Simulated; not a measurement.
# Bi_In (0) in a 80-atom cell of In2O3 (R-3c), part 2 of 2

Wanted: the geometry of Bi_In at charge 0 in In2O3 (R-3c), and the states that it brings. We take a cell of 80 host atoms with 1 In taken out and 1 Bi put in.

Plane-wave PAW DFT, r2SCAN; relaxation and single points of a defect supercell.

So far: Starting point; Geometry, r2SCAN.

**3. Single point on the relaxed structure**

Level of this step: plane-wave PAW DFT, r2SCAN; single point of a neutral defect supercell on the structure relaxed with r2SCAN; PAW set soft_1.

Defect states can disperse in a cell of this size, so the energy is taken again at a 2×2×2 shifted mesh, on the relaxed structure. This run also reports how far each state near the gap is spread.

The sampling is now a 2×2×2 shifted mesh.

The input, q0.point/input.yaml:

```yaml
crystal:
  checkpoint: "../q0.relax.run"
  host: checkpoint
basis:
  ecutwfc: 500
  xc_grid: 2
hamiltonian:
  xc: r2scan
  pseudopotentials: { kind: paw, paw: { folder: soft_1 } }
kpoints:
  mp_grid: { grid: [2, 2, 2], shift: [0.5, 0.5, 0.5] }
scf:
  occupations: { method: fermi_dirac, width: 0.01 }
  max_iter: 60
output:
  forces: true
  eigenvalues: true
  charged_corrections:
    epsilon: [5.22, 5.22, 4.98]
    static_epsilon: [12.14, 12.14, 15.15]
    defect_position: [0.428533, 0.428533, 0.428533]
  eigenstates: { localisation: true }
  populations: true
  band_densities: [{ bands: [v1, v1] }, { bands: [c1, c1] }]
  write_density: true
  write_potential: true
  volumetric_format: npy
checkpoint:
  read: "../q0.relax.run"
  write: "../q0.point.run"
  compress: false
  write_wavefunctions: false
  write_every: 100000
```

Run with:

```sh
$ dft run input.yaml --threads 4 --pin off --max-ram 15073MiB --backend cpu --events-out ev --progress --plain --runs-dir out
```

Numbers of over 12 decimals in the logs are rounded to 6 here.

Log:

```text
[...]
crystal.checkpoint: the structure is that of <dir>, a `relax` run, at its step 5: its result, under r2scan at a charge of 0 e; 80 atoms read, 0 with a starting moment; crystal.structure_sha256 for this input is
[...]
Crystal: 80 atoms, lattice volume = 1020.616 Å³
Basis set: ecut = 500 eV, 25859 PW (Γ), exchange–correlation on 180×180×180 points (8 copies of the dense FFT grid, shifted against one another)
Bands: 433, of which v1, the nominal top of the filled ones, is band 353 counted from 1 (352 counted from 0)
Symmetry: 1 space group operations
[...]
k-points: 4 of 8 (time reversal used)
[...]
Stability of the state it starts from, as read at its close in the unpolarized treatment: not read negative (Ritz values of 1 − χ₀K, real part plus size of imaginary part, from 1.1 to 2.1, by its mixing steps under no symmetry)
[...]
SCF iter   8: F=-213692.974205 eV  HF=-213692.974205 eV  |F-HF|=4.51e-9  |Δ(HF+E_count)|=   6.29e-9  Δρ=1.67e-6  dr2=2.00e-8  dr2_τ=2.18e-9  ethr=1.42e-11  ⟨swp⟩=10.8  Hψ=10618  notcnv=0
SCF 1 converged in 8 iterations: F = -213692.974205 eV  dr2 = 2.00e-8
[...]
SCF converged after 8 iterations
Free energy (F): -213692.974205 eV
[...]
Internal energy: -213692.974205 eV  (E = F + TS)
E sigma→0 (E₀):  -213692.974205 eV
Fermi energy:    10.598139 eV
[...]
--- Forces (eV/Å), atoms counted from 1 ---
  atom   1  In    -0.00004024    -0.00130194     0.11823788
  atom   2  Bi    -0.00001331     0.00154018     0.11826460
  [... 13 atoms left out ...]
  atom  16  O      0.04615512    -0.10536931    -0.17083837
  [... 2 atoms left out ...]
  atom  19  O     -0.16924262    -0.23616236     0.13062262
  [... 7 atoms left out ...]
  atom  27  O     -0.11520788     0.01200369    -0.17218704
  atom  28  O     -0.11959423     0.26320459     0.13008609
  [... 5 atoms left out ...]
  atom  34  In     0.09756841     0.04101651     0.04857494
  [... 10 atoms left out ...]
  atom  45  O      0.06759723     0.09448037    -0.17143345
  [... 4 atoms left out ...]
  atom  50  O      0.28619406    -0.02671119     0.13078571
  [... 13 atoms left out ...]
  atom  64  In    -0.01361557    -0.10572426     0.04781476
  [... 16 atoms left out ...]
  max |Σ_I F_I| component: 1.16e-3 eV/Å
--- Band table (eV) ---
[...]
[... further k-points left out ...]
--- Löwdin populations: 80 sites ---
  site symbol       q [e]
     0     In     11.7599
     1     Bi     13.3239
  [... 13 atoms left out ...]
    15      O      6.7974
  [... 2 atoms left out ...]
    18      O      6.8074
  [... 7 atoms left out ...]
    26      O      6.7974
    27      O      6.8074
  [... 5 atoms left out ...]
    33     In     11.7565
  [... 10 atoms left out ...]
    44      O      6.7974
  [... 4 atoms left out ...]
    49      O      6.8074
  [... 13 atoms left out ...]
    63     In     11.7565
  [... 16 atoms left out ...]
  spilling = 0.003751 (of n_electrons = 706.000000)
--- Band densities, each state counted as filled ---
  window                                       electrons  max residual (eV)  cut levels
  bands: [v1, v1]                               2.000000             1.6e-9           0
  bands: [c1, c1]                               2.000000             1.3e-4           0
```

Wall time 3.8 min (4 threads of Arm Neoverse V2, shared host); peak memory 9.6 GiB; 15 min of CPU time.

The column dr2 measures how far the density is from self-consistency, as an energy; F and HF (Harris–Foulkes) agree once it is small.

Under r2SCAN at a 2×2×2 shifted mesh the largest force component on this structure is 0.29 eV/Å, so it isn't at rest in these settings.

States next to the filling edge at the first k-point, on the run's own zero (eigenstates.tsv). The participation number counts the atoms that a state is spread over, of 80; bands count from 0.

```
spin  band  energy (eV)  occupation  participation  largest share on  share
both   347        8.534        2.00           39.5               O57   0.05
both   348        8.543        2.00           36.9               O48   0.05
both   349        8.552        2.00           54.9               O28   0.02
both   350        8.553        2.00           41.2               O30   0.06
both   351        8.554        2.00           42.4               O37   0.05
both   352        9.783        2.00           11.7               Bi2   0.15
both   353       11.187        0.00           66.0               Bi2   0.04
both   354       12.745        0.00           78.4               Bi2   0.02
both   355       13.918        0.00           66.9               Bi2   0.03
both   356       13.921        0.00           71.1               Bi2   0.02
both   357       14.012        0.00           49.0               Bi2   0.07
```

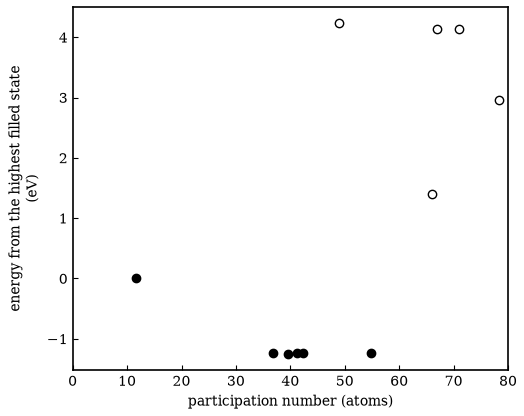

States next to the filling edge at the first k-point: energy against spread. Filled marks are occupied, open marks empty.

Under r2SCAN at the first k-point of a 2×2×2 shifted mesh, the highest filled state is spread over 12 of 80 atoms, and the lowest empty one, 1.40 eV above it, is spread over 66 of 80 atoms.

Valence electrons by atom (Löwdin), nearest atoms first, with the excess over far atoms of the same element, which can also hold differences between inequivalent host sites (the log counts sites from 0):

```
atom  distance from the centre (Å)  electrons  excess
 Bi2                          0.09     13.324       -
 O19                          2.29      6.807   0.021
 O28                          2.29      6.807   0.021
 O50                          2.29      6.807   0.021
 O27                          2.29      6.797   0.011
 O45                          2.29      6.797   0.011
 O16                          2.29      6.797   0.011
 In1                          3.15     11.760   0.018
```

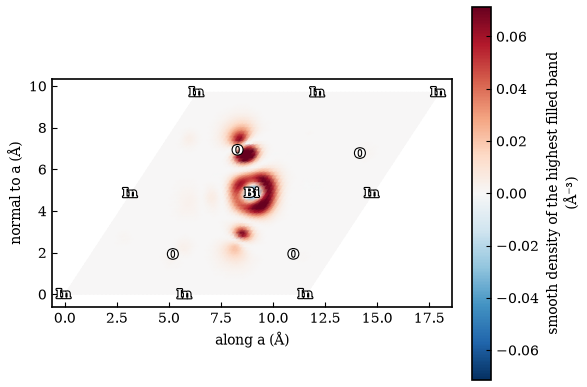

Smooth density of the highest filled band in the ac plane at fractional y = 0.429, through the centre, with atoms of Bi and O and In within 0.45 Å of it.

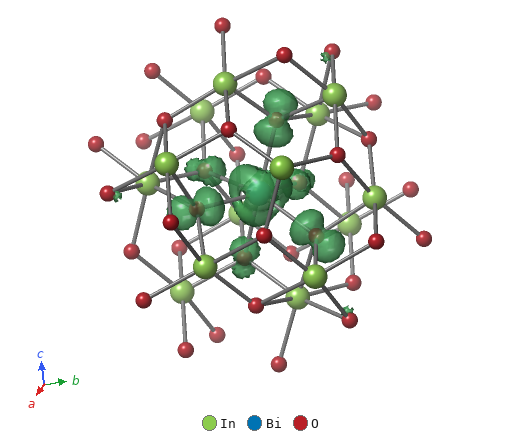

Surfaces of smooth density of the highest filled band = ±0.052 Å⁻³, which hold about 50 % of the integral of its size. The two colours are the two signs. Atoms within 5.5 Å of the centre are drawn.

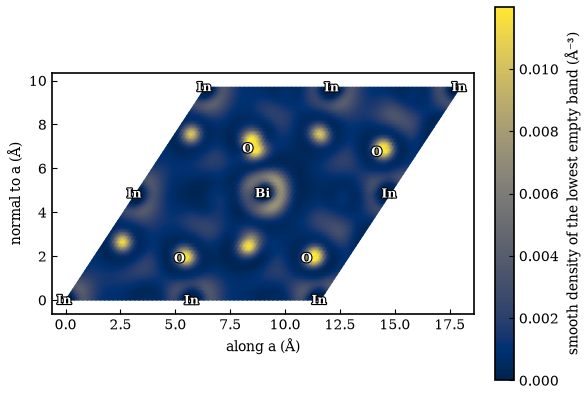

Smooth density of the lowest empty band in the ac plane at fractional y = 0.429, through the centre, with atoms of Bi and O and In within 0.45 Å of it.

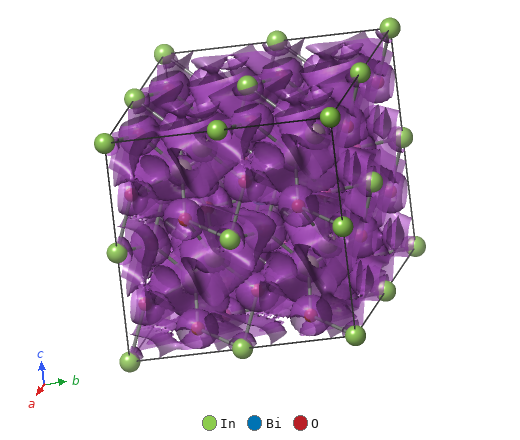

Surface of smooth density of the lowest empty band = 0.0017 Å⁻³, which holds about 70 % of the integral of its size. Bonds to atoms that aren't drawn are left out.

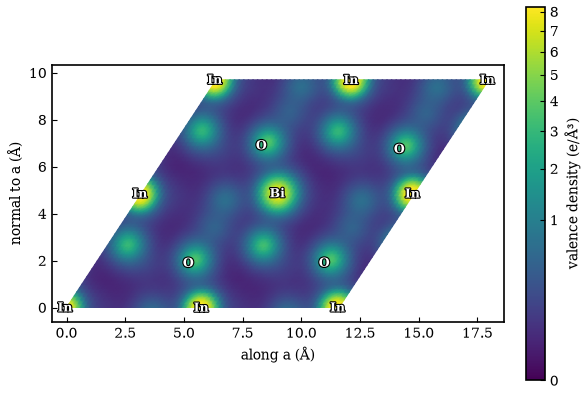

Valence density in the ac plane at fractional y = 0.429, through the centre, with atoms of Bi and O and In within 0.45 Å of it. It is the smooth field of the valence electrons, not physical close to the nuclei. The colour scale is stretched toward low values.

**4. Results**

| Property | Result |
| --- | --- |
| charge | 0 |
| total moment | none, the run has no spin polarisation |
| energy gained in the first finished relaxation of this state as set up | 1.80 eV, from the randomly displaced start |
| largest displacement from the ideal sites | 0.18 Å |
| neighbours of Bi2 | O 2.25, O 2.25, O 2.25, O 2.36, O 2.36, O 2.36 Å |
| move of Bi2 off its site | 0.10 Å |
| highest filled state at the first k-point | spread over 12 of 80 atoms |
| lowest empty state at the first k-point | 1.40 eV above it, spread over 66 of 80 atoms |

**Reading.** At charge 0 the cell relaxes by 1.80 eV from its start (a figure that depends in part on that start) in its first finished relaxation; after the last one (r2SCAN) atoms stand up to 0.18 Å from the ideal sites; at the first k-point the highest filled state is spread over 12 of 80 atoms and the lowest empty one lies 1.40 eV above it. place-levels (r2SCAN) holds charge 0 at 0 μB, and puts (+1/0) at 1.28 eV and (0/−1) at 1.80 eV (with band filling) above the valence top, with a gap of 1.80 eV. The energy fell by 1.801 eV from the randomly displaced start; against the sites as typed, O50 ends farthest off, by 0.18 Å, once the mean shift is taken out. What this leaves open: r2SCAN makes the gap too small and tends to spread out bound carriers; spin–orbit coupling, which can matter with heavy atoms, is left out; force components of up to 0.29 eV/Å remain in a run at the final settings.

[Logs are printed without paths, hosts, clocks, repeated set-up lines and the standing remarks that a program may print on its own settings, such as how far it seeks lower states.]

[Hosts, paths, dates, database ids (printed as entryN), source tags and the programs' standing remarks are cut or masked in the printed files.]

[A defect's name tells the site on which it was built; relaxed atoms can leave that site.]

[For some hosts the program warned that the k-mesh of the response run may be too coarse for force constants and the static dielectric constant; such warnings are not shown here.]
